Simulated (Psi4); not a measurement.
# C3H3NO (isoxazole) at wB97X/def2-SVP

What is the energy change on altering one bond length of C3H3NO (isoxazole) at wB97X/def2-SVP? Input form: a QCSchema input.

The calculation is run with Psi4 1.11.

**What was measured.**

From NIST CCCBDB, for the gas: dipole moment 2.9 D.

The results are compared with them further down.

## 1. Starting point

C3H3NO: 8 atoms, total charge 0, spin state singlet. As SMILES, `c1cnoc1`. The coordinates come from a PBE0-D4/def2-TZVP relaxation.

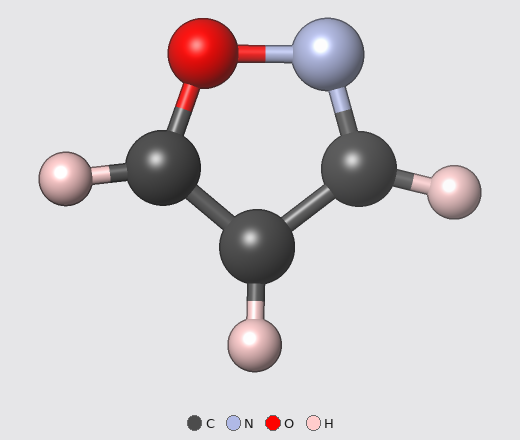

The structure, seen from a chosen angle (carbon dark grey, nitrogen light blue, oxygen red, hydrogen pink).

## 2. Energy and forces at wB97X/def2-SVP

Input file input.json:

```json
{
  "schema_name": "qcschema_input",
  "schema_version": 1,
  "molecule": {
    "schema_name": "qcschema_molecule",
    "schema_version": 2,
    "symbols": ["C", "C", "N", "O", "C", "H", "H", "H"],
    "geometry": [-0.84765555, 0.61212009, 1.04035092, 1.75818229, 0.00801244, 1.06848895, 2.49398495, -1.00476738, -1.05034757, 0.38134673, -1.10057649, -2.55190506, -1.57508672, -0.13929171, -1.29075853, -1.97797633, 1.45869849, 2.50422727, 3.12273463, 0.27750628, 2.56277098, -3.35552999, -0.11172061, -2.28282695],
    "molecular_charge": 0,
    "molecular_multiplicity": 1,
    "fix_symmetry": "c1",
    "fix_com": true,
    "fix_orientation": true
  },
  "driver": "gradient",
  "model": {
    "method": "wb97x",
    "basis": "def2-SVP"
  },
  "keywords": {
    "puream": true,
    "e_convergence": 1e-09,
    "d_convergence": 1e-08,
    "scf_type": "pk",
    "dft_radial_points": 99,
    "dft_spherical_points": 590,
    "scf_properties": ["MULLIKEN_CHARGES", "LOWDIN_CHARGES", "DIPOLE"]
  }
}
```

On the command line:

```bash
psi4 --qcschema input.json -n 1 --memory 2200MB
```

stdout:

```text
[...]
  Running in c1 symmetry.
[...]
  Nuclear repulsion =  163.234937957522419
[...]
  Multiplicity = 1
[...]
  Nalpha       = 18
  Nbeta        = 18
[...]
    Number of basis functions: 85
[...]
   @RKS iter   1:  -245.69527866728086   -2.68221e-01   4.73495e-03 DIIS/ADIIS
[...]
   @RKS iter  13:  -245.78560536994084   -5.91172e-12   5.32861e-09 DIIS
[...]
    Orbital Energies [Eh]
    ---------------------
    Doubly Occupied:
       1A    -19.299599     2A    -14.453410     3A    -10.345881
       4A    -10.311542     5A    -10.286766     6A     -1.284455
       7A     -0.996624     8A     -0.928867     9A     -0.753225
      10A     -0.714136    11A     -0.669759    12A     -0.602457
      13A     -0.567336    14A     -0.532597    15A     -0.506505
      16A     -0.415374    17A     -0.412956    18A     -0.374485
[...]
  @RKS Final Energy:  -245.78560536994084
   => Energetics <=
    Nuclear Repulsion Energy =            163.2349379575224191
    One-Electron Energy =                -655.7789415994948286
    Two-Electron Energy =                 269.7987916343860206
    DFT Exchange-Correlation Energy =     -23.0403933623544894
    Empirical Dispersion Energy =           0.0000000000000000
    VV10 Nonlocal Energy =                  0.0000000000000000
    Total Energy =                       -245.7856053699408392
[...]
 Multipole Moments:
 ------------------------------------------------------------------------------------
     Multipole            Electronic (a.u.)      Nuclear  (a.u.)        Total (a.u.)
 ------------------------------------------------------------------------------------
 L = 1.  Multiply by 2.5417464519 to convert [e a0] to [Debye]
 Dipole X            :        -15.1584050           14.3105369           -0.8478681
 Dipole Y            :         11.7837281          -11.3284545            0.4552736
 Dipole Z            :         20.7191947          -20.0750141            0.6441806
 Magnitude           :                                                    1.1580686
[...]
  Mulliken Charges: (a.u.)
   Center  Symbol    Alpha    Beta     Spin     Total
       1     C     3.06453  3.06453  0.00000 -0.12906
       2     C     2.98840  2.98840  0.00000  0.02320
       3     N     3.51257  3.51257  0.00000 -0.02513
       4     O     4.09346  4.09346  0.00000 -0.18692
       5     C     2.91543  2.91543  0.00000  0.16914
       6     H     0.47921  0.47921  0.00000  0.04157
       7     H     0.47573  0.47573  0.00000  0.04853
       8     H     0.47067  0.47067  0.00000  0.05866
   Total alpha = 18.00000, Total beta = 18.00000, Total charge = -0.00000
[...]
  -Total Gradient:
     Atom            X                  Y                   Z
    ------   -----------------  -----------------  -----------------
       1        0.001254977793    -0.000568510012    -0.000694823859
       2       -0.002207709460     0.001658630057     0.002868369043
       3        0.004753231006     0.001691300500     0.007105853185
       4       -0.005979309804    -0.000677946328    -0.005284429374
       5       -0.003711638457     0.002295532676     0.003602599823
       6        0.004312969863    -0.003321661988    -0.005817601967
       7       -0.005060365772    -0.001034830236    -0.005626138838
       8        0.006654882604    -0.000044148360     0.003852195434
[...]
```

The result, in JSON:

```text
{
 "driver": "gradient",
 "model": {
  "method": "wb97x",
  "basis": "def2-SVP"
 },
 "success": true,
 "return_result": [0.0012549777930353154, -0.0005685100120105049, -0.0006948238591001077, -0.0022077094600117843, 0.0016586300571675011, 0.002868369043116492, 0.004753231005733216, 0.001691300500239773, 0.007105853184896677, -0.00597930980445123, -0.000677946327866441, -0.00528442937396989, -0.0037116384567896232, 0.002295532676165061, 0.003602599822594081, 0.004312969863317251, -0.0033216619881554638, -0.005817601967478436, -0.005060365771694844, -0.0010348302356786472, -0.005626138837747319, 0.006654882603710388, -4.414835979295968e-05, 0.0038521954344720444],
 "properties": {
  "calcinfo_nbasis": 85,
  "calcinfo_nmo": 85,
  "calcinfo_nalpha": 18,
  "calcinfo_nbeta": 18,
  "calcinfo_natom": 8,
  "nuclear_repulsion_energy": 163.23493795752242,
  "return_energy": -245.78560536994084,
  "return_gradient": [0.0012549777930353154, -0.0005685100120105049, -0.0006948238591001077, -0.0022077094600117843, 0.0016586300571675011, 0.002868369043116492, 0.004753231005733216, 0.001691300500239773, 0.007105853184896677, -0.00597930980445123, -0.000677946327866441, -0.00528442937396989, -0.0037116384567896232, 0.002295532676165061, 0.003602599822594081, 0.004312969863317251, -0.0033216619881554638, -0.005817601967478436, -0.005060365771694844, -0.0010348302356786472, -0.005626138837747319, 0.006654882603710388, -4.414835979295968e-05, 0.0038521954344720444],
  "scf_one_electron_energy": -655.7789415994948,
  "scf_two_electron_energy": 269.798791634386,
  "scf_xc_energy": -23.04039336235449,
  "scf_dipole_moment": [-0.847868065565148, 0.4552736016711201, 0.6441805866354358],
  "scf_total_energy": -245.78560536994084,
  "scf_total_gradient": [0.0012549777930353154, -0.0005685100120105049, -0.0006948238591001077, -0.0022077094600117843, 0.0016586300571675011, 0.002868369043116492, 0.004753231005733216, 0.001691300500239773, 0.007105853184896677, -0.00597930980445123, -0.000677946327866441, -0.00528442937396989, -0.0037116384567896232, 0.002295532676165061, 0.003602599822594081, 0.004312969863317251, -0.0033216619881554638, -0.005817601967478436, -0.005060365771694844, -0.0010348302356786472, -0.005626138837747319, 0.006654882603710388, -4.414835979295968e-05, 0.0038521954344720444],
  "scf_iterations": 13
 }
}
```

It took 31 s on 1 thread of AMD EPYC 7R43 (Zen 3), shared host; peak memory 1.3 GiB.

## 3. The distorted shape, same level

Input file c3h3no.json:

```json
{
  "schema_name": "qcschema_input",
  "schema_version": 1,
  "molecule": {
    "schema_name": "qcschema_molecule",
    "schema_version": 2,
    "symbols": ["C", "C", "N", "O", "C", "H", "H", "H"],
    "geometry": [-1.93927474, 0.39652879, -0.15505014, 0.6665631, -0.20757886, -0.12691212, 1.40236576, -1.22035868, -2.24574864, -0.71027246, -1.31616779, -3.74730612, -2.66670592, -0.35488301, -2.48615959, -3.06959553, 1.2431072, 1.3088262, 3.12273463, 0.27750628, 2.56277098, -4.44714918, -0.3273119, -3.47822802],
    "molecular_charge": 0,
    "molecular_multiplicity": 1,
    "fix_symmetry": "c1",
    "fix_com": true,
    "fix_orientation": true
  },
  "driver": "gradient",
  "model": {
    "method": "wb97x",
    "basis": "def2-SVP"
  },
  "keywords": {
    "reference": "rks",
    "puream": true,
    "e_convergence": 1e-09,
    "d_convergence": 1e-08,
    "scf_type": "pk",
    "dft_radial_points": 99,
    "dft_spherical_points": 590,
    "scf_properties": ["WIBERG_LOWDIN_INDICES", "DIPOLE", "LOWDIN_CHARGES"]
  }
}
```

On the command line:

```bash
psi4 --qcschema c3h3no.json -n 1 --memory 2200MB
```

stdout:

```text
[...]
  Running in c1 symmetry.
[...]
  Nuclear repulsion =  160.535845581629872
[...]
  Multiplicity = 1
[...]
  Nalpha       = 18
  Nbeta        = 18
[...]
    Number of basis functions: 85
[...]
   @RKS iter   1:  -245.50926499046025   -3.57363e-01   5.24130e-03 DIIS/ADIIS
[...]
   @RKS iter  13:  -245.64252158774582   -9.46443e-12   7.32049e-09 DIIS
[...]
    Orbital Energies [Eh]
    ---------------------
    Doubly Occupied:
       1A    -19.309007     2A    -14.461207     3A    -10.360374
       4A    -10.353810     5A    -10.297486     6A     -1.293378
       7A     -1.001018     8A     -0.936838     9A     -0.753598
      10A     -0.703940    11A     -0.655670    12A     -0.609820
      13A     -0.566250    14A     -0.518160    15A     -0.442160
      16A     -0.419398    17A     -0.406823    18A     -0.381108
[...]
  @RKS Final Energy:  -245.64252158774582
   => Energetics <=
    Nuclear Repulsion Energy =            160.5358455816298715
    One-Electron Energy =                -650.1542344589549884
    Two-Electron Energy =                 266.8754438159227789
    DFT Exchange-Correlation Energy =     -22.8995765263434734
    Empirical Dispersion Energy =           0.0000000000000000
    VV10 Nonlocal Energy =                  0.0000000000000000
    Total Energy =                       -245.6425215877458186
[...]
 Multipole Moments:
 ------------------------------------------------------------------------------------
     Multipole            Electronic (a.u.)      Nuclear  (a.u.)        Total (a.u.)
 ------------------------------------------------------------------------------------
 L = 1.  Multiply by 2.5417464519 to convert [e a0] to [Debye]
 Dipole X            :         22.9473733          -23.8961348           -0.9487615
 Dipole Y            :         19.3132464          -18.8741500            0.4390965
 Dipole Z            :         62.4572308          -61.9140514            0.5431794
 Magnitude           :                                                    1.1781333
[...]
  -Total Gradient:
     Atom            X                  Y                   Z
    ------   -----------------  -----------------  -----------------
       1        0.000436709056    -0.004492846813    -0.011093114208
       2       -0.056340795116    -0.002816418529    -0.040711243339
       3       -0.004670713812    -0.002414700434    -0.008881844707
       4       -0.006260224966    -0.000648098494    -0.005376737055
       5       -0.004993320854     0.001929284687     0.001913024037
       6        0.004311439962    -0.003262929982    -0.005670024788
       7        0.060595768166     0.011996853875     0.066432681852
       8        0.006908379833    -0.000280144350     0.003407437317
[...]
```

The result, in JSON:

```text
{
 "driver": "gradient",
 "model": {
  "method": "wb97x",
  "basis": "def2-SVP"
 },
 "success": true,
 "return_result": [0.0004367090562555631, -0.004492846812734215, -0.011093114208308913, -0.05634079511603962, -0.0028164185294864835, -0.040711243338735104, -0.00467071381211992, -0.002414700434465039, -0.008881844707119974, -0.006260224966356968, -0.000648098493552185, -0.005376737055344749, -0.004993320853603295, 0.0019292846868577407, 0.0019130240370082013, 0.00431143996232268, -0.003262929982452395, -0.005670024788118788, 0.060595768165778476, 0.011996853874699637, 0.06643268185173698, 0.006908379832758077, -0.000280144349986989, 0.0034074373174508704],
 "properties": {
  "calcinfo_nbasis": 85,
  "calcinfo_nmo": 85,
  "calcinfo_nalpha": 18,
  "calcinfo_nbeta": 18,
  "calcinfo_natom": 8,
  "nuclear_repulsion_energy": 160.53584558162987,
  "return_energy": -245.64252158774582,
  "return_gradient": [0.0004367090562555631, -0.004492846812734215, -0.011093114208308913, -0.05634079511603962, -0.0028164185294864835, -0.040711243338735104, -0.00467071381211992, -0.002414700434465039, -0.008881844707119974, -0.006260224966356968, -0.000648098493552185, -0.005376737055344749, -0.004993320853603295, 0.0019292846868577407, 0.0019130240370082013, 0.00431143996232268, -0.003262929982452395, -0.005670024788118788, 0.060595768165778476, 0.011996853874699637, 0.06643268185173698, 0.006908379832758077, -0.000280144349986989, 0.0034074373174508704],
  "scf_one_electron_energy": -650.154234458955,
  "scf_two_electron_energy": 266.8754438159228,
  "scf_xc_energy": -22.899576526343473,
  "scf_dipole_moment": [-0.9487615184490146, 0.43909646507041344, 0.5431794297824979],
  "scf_total_energy": -245.64252158774582,
  "scf_total_gradient": [0.0004367090562555631, -0.004492846812734215, -0.011093114208308913, -0.05634079511603962, -0.0028164185294864835, -0.040711243338735104, -0.00467071381211992, -0.002414700434465039, -0.008881844707119974, -0.006260224966356968, -0.000648098493552185, -0.005376737055344749, -0.004993320853603295, 0.0019292846868577407, 0.0019130240370082013, 0.00431143996232268, -0.003262929982452395, -0.005670024788118788, 0.060595768165778476, 0.011996853874699637, 0.06643268185173698, 0.006908379832758077, -0.000280144349986989, 0.0034074373174508704],
  "scf_iterations": 13
 }
}
```

It took 32 s on 1 thread of AMD EPYC 7R43 (Zen 3), shared host; peak memory 1.3 GiB.

## 4. Results

At wB97X/def2-SVP:

```
                                                         quantity          value
                                        first shape: total energy  -245.78561 Eh
                                       first shape: dipole moment         2.94 D
                                         first shape: HOMO energy      -10.19 eV
                                         first shape: LUMO energy        1.93 eV
                                       first shape: HOMO–LUMO gap       12.12 eV
                            first shape: largest force on an atom     0.448 eV/Å
                                    distorted shape: total energy  -245.64252 Eh
                                   distorted shape: dipole moment         2.99 D
                                     distorted shape: HOMO energy      -10.37 eV
                                     distorted shape: LUMO energy       -0.35 eV
                                   distorted shape: HOMO–LUMO gap       10.02 eV
                        distorted shape: largest force on an atom     4.665 eV/Å
energy change with the C2–H7 bond stretched from 1.080 to 1.944 Å       3.894 eV
```

**Reading.** With the C2–H7 bond stretched from 1.080 to 1.944 Å the energy rises by 3.89 eV (376 kJ/mol). The first shape isn't relaxed at this level, so the change isn't measured from a minimum. A restricted reference can't describe the breaking bond well at this length. The largest force (first shape) is 0.45 eV/Å: the shape isn't a stationary point for this species at this level. Mulliken charges (first shape) run from -0.19 on O4 to +0.17 on C5. Experiment gives 2.90 D for the dipole moment (NIST CCCBDB), so the computed value is 0.04 D (1.5 %) too high.
